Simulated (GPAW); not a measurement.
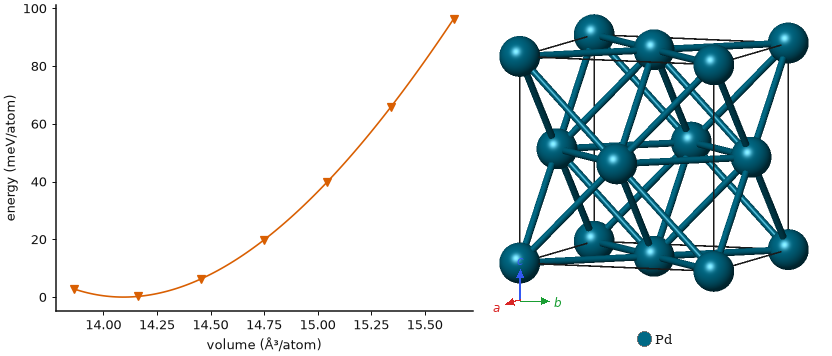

**Figure.** Energy against volume for Pd, space group Fm-3m (No. 225). The conventional cell is drawn beside the plot.

A third-order Birch–Murnaghan fit gives V0 = 14.09 Å³/atom, B0 = 230 GPa and B′ = 5.5. The energy is 2.76 meV/atom at volume 13.865 Å³/atom and 96.39 meV/atom at 15.635 Å³/atom; the lowest computed point is at volume 14.160 Å³/atom (0.24 meV/atom), in a single well.

Calculation (GPAW 26.7.0): PAW DFT in plane waves, on a grid or in atomic orbitals, no spin polarisation; energies at scaled volumes of the given cell, shape and fractions fixed, counted from the fit's minimum, third-order Birch-Murnaghan fit. Level: LDA.

```csv
setting,value
k mesh,9×9×9
occupations,Fermi–Dirac
smearing width,0.05 eV
potentials,JTH PAW 2.0
wave cutoff,600 eV
program settings,basis pw
```

Cell as given: a = 2.753 Å, b = 2.753 Å, c = 2.753 Å, α = 60.00°, β = 60.00°, γ = 60.00°; 1 atom.

Limits of the calculation: outside data set cut short.

Cost: the LDA equation of state behind this took 30 s of wall time on one thread of AMD EPYC 9R14 (Zen 4). The host was shared with other jobs, which can slow a run.
